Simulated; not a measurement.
Run report: CH$_{3}$LiOS, geometry relaxation

System: CH$_{3}$LiOS, SMILES [Li][O]CS.
Method: RKS PBE0-D4/def2-TZVP.

Figures and captions count atoms from 1; the log counts them from 0 in places.

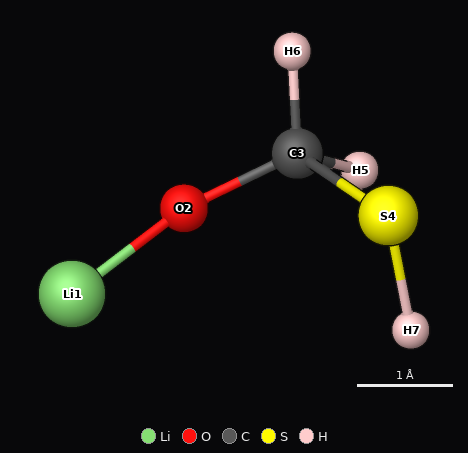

*The input geometry (ball-and-stick view, seen at a tilt; atoms are numbered from 1 in the order of the input). Sticks mark near contacts.*

The input
```yaml
crystal:
  periodic: [false, false, false]
  atoms:
    - {symbol: Li, position_ang: [-2.442860, -0.032260, 0.207950]}
    - {symbol: O, position_ang: [-0.952950, 0.242810, 0.601860]}
    - {symbol: C, position_ang: [0.362660, 0.079300, 0.483240]}
    - {symbol: S, position_ang: [0.818880, -0.872280, -1.055670]}
    - {symbol: H, position_ang: [0.913660, 1.026640, 0.397490]}
    - {symbol: H, position_ang: [0.801350, -0.536870, 1.281910]}
    - {symbol: H, position_ang: [0.499260, 0.092660, -1.916790]}
basis:
  gaussian: {orbitals: def2-TZVP}
hamiltonian: {xc: pbe0, dispersion: d4}
relax: {f_tol: 0.005, max_steps: 200}
```

Machine: 2 threads of Arm Neoverse V1, 23 GiB of memory available, shared host.

Command:
```bash
dft run in.yaml --threads 2 --pin off --events-out ev --progress --plain --max-ram 4352MiB
```

Output
```
Functional definition: PBE0
  name "PBE0"
  cite "Adamo & Barone, J. Chem. Phys. 110, 6158 (1999) doi:10.1063/1.478522"
  cite "Perdew, Burke & Ernzerhof, Phys. Rev. Lett. 77, 3865 (1996) doi:10.1103/PhysRevLett.77.3865"
  parent pbe
  parameter a = 0.25
  parameter kappa = 0.804
  parameter beta = 0.06672455060314922
  exchange = (1 - a)*pbe_x(kappa = kappa, mu = beta*pi^2/3) + a*exact_x
  correlation = pbe_c(beta = beta)
863 factors; their error is unknown
mean field evaluation 1: about -14159.3389 eV, gradient 6.5e1 eV
mean field evaluation 2: about -14068.0769 eV, gradient 1.7e2 eV
mean field evaluation 4: about -14167.2087 eV, gradient 1.2e1 eV
mean field evaluation 8: about -14167.5043 eV, gradient 2.0e-1 eV
mean field evaluation 16: about -14167.5291 eV, gradient 1.3e-4 eV
mean field -14167.52912618 eV, -520.6470922911 hartree, gradient 3.9e-5 eV, S^2 0.000000; 0 other end points of the search recorded, 0 dependent functions left out
the calculation of the forces begins
reference -14167.52916373 eV, -520.6470936709 hartree; 18, 18 occupied and 113, 113 virtual orbitals, 863 factors
relax step   1: F+E_penalty+E_count = -14167.63138651 eV  Δ(F+E_penalty+E_count) = +0.000e0 eV  max|allowed force component| = 6.897e-1 eV/Å  Δτ_max = 0.0000 Å  (28 SCF iters, accepted)
these checks for a lower state are left out or cut short: starts, cluster_reference, orbital_swaps, neighbouring_geometries, increment
863 factors; their error is unknown
mean field -14167.55214519 eV, -520.6479382241 hartree, gradient 1.9e-5 eV, S^2 0.000000; 0 other end points of the search recorded, 0 dependent functions left out
[... from here on the field's lines of each further geometry are left out, up to the last ...]
relax step   2: F+E_penalty+E_count = -14167.65412609 eV  Δ(F+E_penalty+E_count) = -2.274e-2 eV  max|allowed force component| = 3.899e-1 eV/Å  Δτ_max = 0.0552 Å  (31 SCF iters, accepted)
relax step   3: F+E_penalty+E_count = -14167.65984405 eV  Δ(F+E_penalty+E_count) = -5.718e-3 eV  max|allowed force component| = 1.211e-1 eV/Å  Δτ_max = 0.0276 Å  (31 SCF iters, accepted)
relax step   4: F+E_penalty+E_count = -14167.66030700 eV  Δ(F+E_penalty+E_count) = -4.630e-4 eV  max|allowed force component| = 5.554e-2 eV/Å  Δτ_max = 0.0067 Å  (31 SCF iters, accepted)
relax step   5: F+E_penalty+E_count = -14167.66050744 eV  Δ(F+E_penalty+E_count) = -2.004e-4 eV  max|allowed force component| = 3.002e-2 eV/Å  Δτ_max = 0.0045 Å  (33 SCF iters, accepted)
relax step   6: F+E_penalty+E_count = -14167.66129299 eV  Δ(F+E_penalty+E_count) = -7.855e-4 eV  max|allowed force component| = 1.206e-1 eV/Å  Δτ_max = 0.0257 Å  (31 SCF iters, accepted)
relax step   7: F+E_penalty+E_count = -14167.66238562 eV  Δ(F+E_penalty+E_count) = -1.093e-3 eV  max|allowed force component| = 1.737e-1 eV/Å  Δτ_max = 0.0388 Å  (30 SCF iters, accepted)
relax step   8: F+E_penalty+E_count = -14167.66977989 eV  Δ(F+E_penalty+E_count) = -7.394e-3 eV  max|allowed force component| = 4.266e-1 eV/Å  Δτ_max = 0.1959 Å  (30 SCF iters, accepted)
relax step   9: F+E_penalty+E_count = -14167.67523728 eV  Δ(F+E_penalty+E_count) = -5.457e-3 eV  max|allowed force component| = 3.918e-1 eV/Å  Δτ_max = 0.0170 Å  (31 SCF iters, accepted)
relax step  10: F+E_penalty+E_count = -14167.74456096 eV  Δ(F+E_penalty+E_count) = -6.932e-2 eV  max|allowed force component| = 3.238e-1 eV/Å  Δτ_max = 0.1978 Å  (29 SCF iters, accepted)
relax step  11: F+E_penalty+E_count = -14167.84303982 eV  Δ(F+E_penalty+E_count) = -9.848e-2 eV  max|allowed force component| = 4.130e-1 eV/Å  Δτ_max = 0.1960 Å  (30 SCF iters, accepted)
relax step  12: F+E_penalty+E_count = -14167.93008175 eV  Δ(F+E_penalty+E_count) = -8.704e-2 eV  max|allowed force component| = 4.430e-1 eV/Å  Δτ_max = 0.1928 Å  (30 SCF iters, accepted)
relax step  13: F+E_penalty+E_count = -14167.93604888 eV  Δ(F+E_penalty+E_count) = -5.967e-3 eV  max|allowed force component| = 6.463e-1 eV/Å  Δτ_max = 0.1944 Å  (30 SCF iters, accepted)
relax step  14: F+E_penalty+E_count = -14167.95547490 eV  Δ(F+E_penalty+E_count) = -1.943e-2 eV  max|allowed force component| = 4.138e-1 eV/Å  Δτ_max = 0.1009 Å  (30 SCF iters, accepted)
relax step  15: F+E_penalty+E_count = -14167.94258281 eV  Δ(F+E_penalty+E_count) = +1.289e-2 eV  max|allowed force component| = 1.891e0 eV/Å  Δτ_max = 0.0716 Å  (31 SCF iters, rejected (line search))
relax step  16: F+E_penalty+E_count = -14167.97078751 eV  Δ(F+E_penalty+E_count) = -1.531e-2 eV  max|allowed force component| = 1.129e-1 eV/Å  Δτ_max = 0.0349 Å  (30 SCF iters, accepted)
relax step  17: F+E_penalty+E_count = -14167.97281020 eV  Δ(F+E_penalty+E_count) = -2.023e-3 eV  max|allowed force component| = 7.205e-2 eV/Å  Δτ_max = 0.0414 Å  (30 SCF iters, accepted)
relax step  18: F+E_penalty+E_count = -14167.97336974 eV  Δ(F+E_penalty+E_count) = -5.595e-4 eV  max|allowed force component| = 2.309e-2 eV/Å  Δτ_max = 0.0070 Å  (31 SCF iters, accepted)
relax step  19: F+E_penalty+E_count = -14167.97342165 eV  Δ(F+E_penalty+E_count) = -5.190e-5 eV  max|allowed force component| = 9.700e-3 eV/Å  Δτ_max = 0.0025 Å  (33 SCF iters, accepted)
the calculation of the forces begins
reference -14167.87259423 eV, -520.6597145089 hartree; 18, 18 occupied and 113, 113 virtual orbitals, 863 factors
relax step  20: F+E_penalty+E_count = -14167.97343326 eV  Δ(F+E_penalty+E_count) = -1.161e-5 eV  max|allowed force component| = 4.988e-3 eV/Å  Δτ_max = 0.0024 Å  (33 SCF iters, accepted)
863 factors; their error is unknown
mean field evaluation 160: about -14083.8796 eV, gradient 1.6e2 eV
```

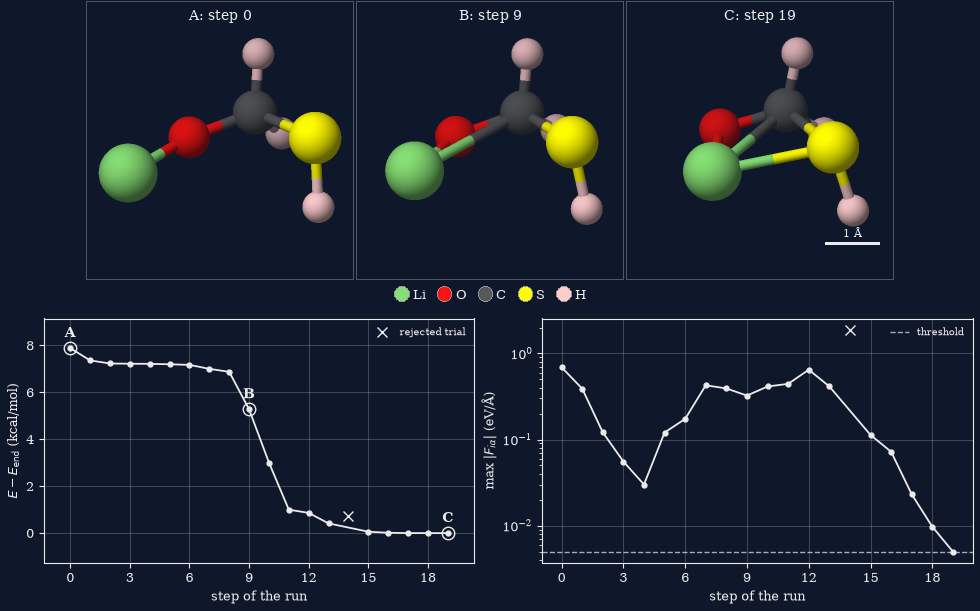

*Frames of the relaxation (ball-and-stick view, seen at a tilt) above the curves, on which the letters mark them (the first geometry is step 0 here and step 1 in the log).*

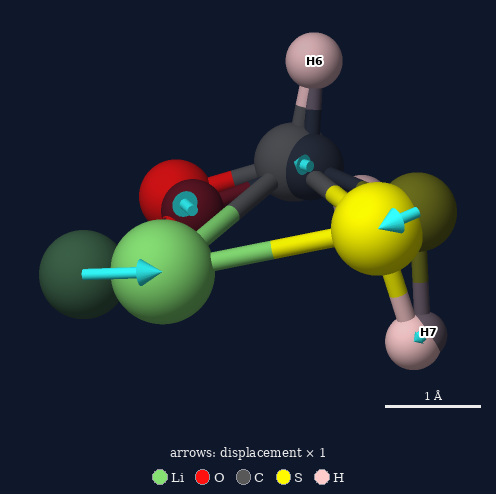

*Start (faint) and end (solid) with the displacements as teal arrows, at true length (ball-and-stick view, seen at a tilt). The two geometries are laid on each other by the best rigid fit.*

The largest move after the best rigid fit is that of Li1, 0.88 Å. Largest moves by element: Li 0.88 Å, S 0.50 Å, O 0.46 Å, C 0.24 Å, H 0.12 Å. Distances before and after: Li1–S4 3.597 → 2.333 Å, Li1–C3 2.821 → 2.306 Å, C3–S4 1.866 → 2.103 Å, Li1–O2 1.565 → 1.724 Å. New bonds form: Li1–S4 (3.60 → 2.33 Å). Among the angles that change: Li1–O2–C3 153.7° → 98.7°, S4–C3–H5 104.6° → 97.8°, S4–C3–H6 102.5° → 96.2°. Over 19 geometry steps the energy falls by 7.89 kcal/mol. The largest force component goes from 0.69 to 0.005 eV/Å. The line search rejected the trial step at point 14 (counted from 0) and went back. (Atoms are counted from 1 in the order of the input.)

```
mean field -14167.87255822 eV, -520.6597131856 hartree, gradient 2.2e-5 eV, S^2 0.000000; 1 other end points of the search recorded, 0 dependent functions left out
the calculation of the forces begins
reference -14167.87259423 eV, -520.6597145089 hartree; 18, 18 occupied and 113, 113 virtual orbitals, 863 factors
Total energy: -14167.97346927 eV, -520.6634215983 hartree
Atom 0 at    -1.772530    -0.306820    -0.282072 Å, force     0.000666     0.001042    -0.000370 eV/Å
Atom 1 at    -0.942077     0.533634     0.973444 Å, force     0.000937    -0.002488     0.001769 eV/Å
Atom 2 at     0.267364     0.197082     0.668559 Å, force     0.001320     0.002933    -0.000658 eV/Å
Atom 3 at     0.317832    -0.958360    -1.088312 Å, force     0.000123     0.004026    -0.004127 eV/Å
Atom 4 at     0.962115     0.987543     0.348397 Å, force    -0.001332    -0.000936    -0.000212 eV/Å
Atom 5 at     0.775639    -0.539791     1.309348 Å, force    -0.001679     0.000413     0.000453 eV/Å
Atom 6 at     0.391656     0.086711    -1.929374 Å, force    -0.000036    -0.004988     0.003144 eV/Å
Dipole moment:    -0.552486    -0.051459    -0.337912 e Å
```

Trajectory as extended XYZ (Å, eV, eV/Å), 15 of the 20 frames kept, from step=1 to step=20
```
7
Properties=species:S:1:pos:R:3:forces:R:3 step=1 energy=-14167.63139
Li   -2.4429   -0.0323    0.2079   -0.6897  -0.1301  -0.1615
O    -0.9529    0.2428    0.6019    0.4065   0.2398   0.3316
C     0.3627    0.0793    0.4832   -0.2175   0.0335  -0.2677
S     0.8189   -0.8723   -1.0557    0.2548  -0.3629   0.1027
H     0.9137    1.0266    0.3975    0.1230  -0.0535   0.1423
H     0.8014   -0.5369    1.2819    0.1823   0.0415   0.0045
H     0.4993    0.0927   -1.9168   -0.0593   0.2316  -0.1518
7
Properties=species:S:1:pos:R:3:forces:R:3 step=2 energy=-14167.65413
Li   -2.4838   -0.0293    0.2448   -0.3757  -0.0758  -0.0828
O    -0.9675    0.2471    0.6131    0.3899   0.0823   0.0535
C     0.3485    0.0785    0.4659   -0.1083  -0.0260   0.0551
S     0.8329   -0.8870   -1.0605    0.0103  -0.0030   0.0571
H     0.9096    1.0216    0.3986    0.0396  -0.0166  -0.0123
H     0.8092   -0.5291    1.2608    0.0511  -0.0038   0.0329
H     0.5511    0.0981   -1.9227   -0.0068   0.0428  -0.1035
7
Properties=species:S:1:pos:R:3:forces:R:3 step=4 energy=-14167.66031
Li   -2.5088   -0.0359    0.2524    0.0109  -0.0146  -0.0057
O    -0.9672    0.2538    0.6172    0.0388   0.0258   0.0064
C     0.3469    0.0799    0.4685   -0.0555  -0.0059   0.0106
S     0.8313   -0.8841   -1.0598    0.0001   0.0022  -0.0207
H     0.9168    1.0183    0.3987    0.0025  -0.0014   0.0018
H     0.8131   -0.5298    1.2609    0.0020   0.0005   0.0050
H     0.5678    0.0976   -1.9379    0.0013  -0.0068   0.0026
7
Properties=species:S:1:pos:R:3:forces:R:3 step=5 energy=-14167.66051
Li   -2.5066   -0.0393    0.2506    0.0142  -0.0133  -0.0062
O    -0.9660    0.2573    0.6169   -0.0051   0.0300   0.0136
C     0.3468    0.0809    0.4690   -0.0197  -0.0119   0.0090
S     0.8291   -0.8843   -1.0598    0.0026  -0.0013  -0.0188
H     0.9190    1.0180    0.3993    0.0040  -0.0029   0.0011
H     0.8117   -0.5304    1.2612    0.0031   0.0028   0.0036
H     0.5660    0.0978   -1.9371    0.0007  -0.0034  -0.0024
7
Properties=species:S:1:pos:R:3:forces:R:3 step=6 energy=-14167.66129
Li   -2.4945   -0.0595    0.2401    0.0225  -0.0081  -0.0113
O    -0.9617    0.2778    0.6176   -0.1206   0.0379   0.0418
C     0.3459    0.0860    0.4722    0.1019  -0.0294  -0.0083
S     0.8167   -0.8852   -1.0600    0.0035  -0.0114  -0.0027
H     0.9318    1.0151    0.4023   -0.0030  -0.0105   0.0004
H     0.8046   -0.5334    1.2627   -0.0036   0.0130  -0.0046
H     0.5573    0.0992   -1.9348   -0.0008   0.0085  -0.0153
7
Properties=species:S:1:pos:R:3:forces:R:3 step=8 energy=-14167.66978
Li   -2.3757   -0.2192    0.1161    0.4266   0.1203   0.0308
O    -0.9351    0.4365    0.6619   -0.3512  -0.0958   0.0436
C     0.3441    0.1249    0.5049    0.2260   0.0064  -0.0525
S     0.6903   -0.8969   -1.0593   -0.0737   0.0303   0.0881
H     1.0271    0.9932    0.4190   -0.1572  -0.1723  -0.0130
H     0.7661   -0.5512    1.2758   -0.0712   0.0962  -0.0614
H     0.4832    0.1126   -1.9185    0.0007   0.0150  -0.0356
7
Properties=species:S:1:pos:R:3:forces:R:3 step=9 energy=-14167.67524
Li   -2.3625   -0.2216    0.1057    0.3918   0.1032   0.0191
O    -0.9348    0.4404    0.6727   -0.3570  -0.0960   0.0262
C     0.3415    0.1251    0.5064    0.2561   0.0231  -0.0167
S     0.6834   -0.8975   -1.0578   -0.1007   0.0184   0.0747
H     1.0240    0.9924    0.4152   -0.1303  -0.1624  -0.0055
H     0.7660   -0.5512    1.2755   -0.0602   0.0963  -0.0587
H     0.4825    0.1125   -1.9177    0.0003   0.0174  -0.0391
7
Properties=species:S:1:pos:R:3:forces:R:3 step=11 energy=-14167.84304
Li   -2.0653   -0.3155   -0.1344    0.4130   0.0077  -0.0777
O    -0.9357    0.5111    0.8317    0.1724  -0.0211   0.0611
C     0.3153    0.1552    0.5643   -0.3892   0.0418   0.2136
S     0.4338   -0.9124   -1.0312   -0.1215   0.0578  -0.2247
H     1.0210    0.9788    0.3831    0.0066   0.0344  -0.0792
H     0.7831   -0.5353    1.2885   -0.0335   0.0108   0.0104
H     0.4478    0.1182   -1.9020   -0.0478  -0.1313   0.0967
7
Properties=species:S:1:pos:R:3:forces:R:3 step=12 energy=-14167.93008
Li   -1.9029   -0.3454   -0.2340    0.2784   0.0959   0.0493
O    -0.9346    0.5398    0.8860    0.1792  -0.1093  -0.0051
C     0.3001    0.1648    0.5998   -0.4430   0.2681   0.2119
S     0.3469   -0.9107   -1.0317    0.0370  -0.1865  -0.2300
H     1.0162    0.9687    0.3698    0.0004   0.0190  -0.0405
H     0.7756   -0.5316    1.3123   -0.0168  -0.0555  -0.0644
H     0.3987    0.1144   -1.9022   -0.0353  -0.0317   0.0788
7
Properties=species:S:1:pos:R:3:forces:R:3 step=13 energy=-14167.93605
Li   -1.7346   -0.3085   -0.3239   -0.2187   0.1328   0.2477
O    -0.9446    0.5368    0.9747    0.1444  -0.0678  -0.3810
C     0.2676    0.1958    0.6310   -0.0345  -0.2222   0.6463
S     0.3119   -0.9629   -1.0395    0.2028   0.0973  -0.3119
H     0.9732    0.9986    0.3559   -0.0952  -0.0956  -0.0991
H     0.7745   -0.5499    1.2729   -0.0149   0.2160   0.0536
H     0.3520    0.0901   -1.8710    0.0161  -0.0604  -0.1557
7
Properties=species:S:1:pos:R:3:forces:R:3 step=15 energy=-14167.94258 accepted=F
Li   -1.7801   -0.2963   -0.2923    0.0090  -0.0615  -0.0641
O    -0.9338    0.5162    0.9649   -1.3682   0.4861   0.4648
C     0.2527    0.2051    0.6781    1.8911  -0.3188  -0.2564
S     0.3155   -0.9631   -1.0854   -0.0141  -0.0580  -0.0986
H     0.9707    0.9953    0.3545   -0.3285  -0.1986   0.0601
H     0.7896   -0.5384    1.3052   -0.1999   0.1292  -0.0607
H     0.3853    0.0812   -1.9250    0.0106   0.0217  -0.0451
7
Properties=species:S:1:pos:R:3:forces:R:3 step=16 energy=-14167.97079
Li   -1.7572   -0.2940   -0.3014   -0.0290  -0.0349  -0.0019
O    -0.9451    0.5284    0.9731    0.1129  -0.0046  -0.0150
C     0.2684    0.1958    0.6740    0.0551   0.0364   0.0553
S     0.3335   -0.9582   -1.0865   -0.0244   0.0103   0.0134
H     0.9680    0.9890    0.3622   -0.0809  -0.0439   0.0040
H     0.7786   -0.5387    1.3228   -0.0732   0.0362  -0.0981
H     0.3538    0.0777   -1.9442    0.0395   0.0004   0.0424
7
Properties=species:S:1:pos:R:3:forces:R:3 step=17 energy=-14167.97281
Li   -1.7673   -0.3042   -0.2774   -0.0090  -0.0122  -0.0213
O    -0.9412    0.5371    0.9786   -0.0720  -0.0274  -0.0159
C     0.2644    0.1964    0.6683    0.0613   0.0274   0.0288
S     0.3228   -0.9594   -1.0905   -0.0455   0.0156   0.0043
H     0.9559    0.9874    0.3477    0.0504   0.0115  -0.0128
H     0.7722   -0.5421    1.3066    0.0148  -0.0086   0.0090
H     0.3932    0.0848   -1.9333    0.0000  -0.0063   0.0080
7
Properties=species:S:1:pos:R:3:forces:R:3 step=19 energy=-14167.97342
Li   -1.7717   -0.3068   -0.2827   -0.0002  -0.0004  -0.0003
O    -0.9419    0.5342    0.9728   -0.0028  -0.0034   0.0019
C     0.2674    0.1972    0.6685    0.0077   0.0014   0.0021
S     0.3191   -0.9585   -1.0878   -0.0027   0.0097  -0.0076
H     0.9627    0.9877    0.3496   -0.0004  -0.0026  -0.0026
H     0.7752   -0.5403    1.3092   -0.0034   0.0033   0.0013
H     0.3892    0.0865   -1.9296    0.0017  -0.0080   0.0053
7
Properties=species:S:1:pos:R:3:forces:R:3 step=20 energy=-14167.97343
Li   -1.7725   -0.3068   -0.2821    0.0007   0.0010  -0.0004
O    -0.9421    0.5336    0.9734    0.0009  -0.0025   0.0018
C     0.2674    0.1971    0.6686    0.0013   0.0029  -0.0007
S     0.3178   -0.9584   -1.0883    0.0001   0.0040  -0.0041
H     0.9621    0.9875    0.3484   -0.0013  -0.0009  -0.0002
H     0.7756   -0.5398    1.3093   -0.0017   0.0004   0.0005
H     0.3917    0.0867   -1.9294    0.0000  -0.0050   0.0031
```

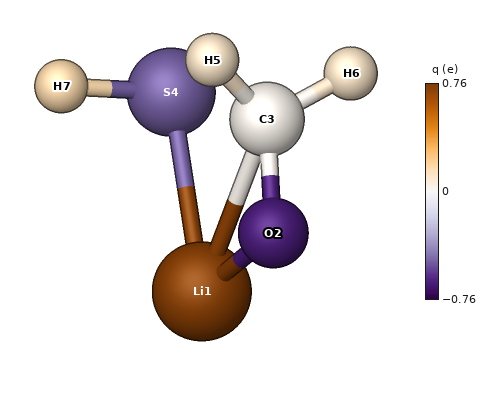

*Mulliken charges, as the colour of each atom (ball-and-stick view, seen at a tilt; atoms are numbered from 1 in the order of the input).*

By element: Li +0.72, O −0.63, C +0.03, S −0.49 and H +0.11 to +0.16 e.

Key numbers

- outcome: converged
- total energy: −14167.9735 eV
- mean-field energy: −14167.8726 eV
- dispersion energy: −0.1009 eV
- SCF solution under orbital rotations: stable
- largest force (length of the vector) at the end: 0.006 eV/Å
- dipole moment: 3.12 D
- wall time: 53 s (CPU time 1.7 min)
- peak memory: 0.23 GiB
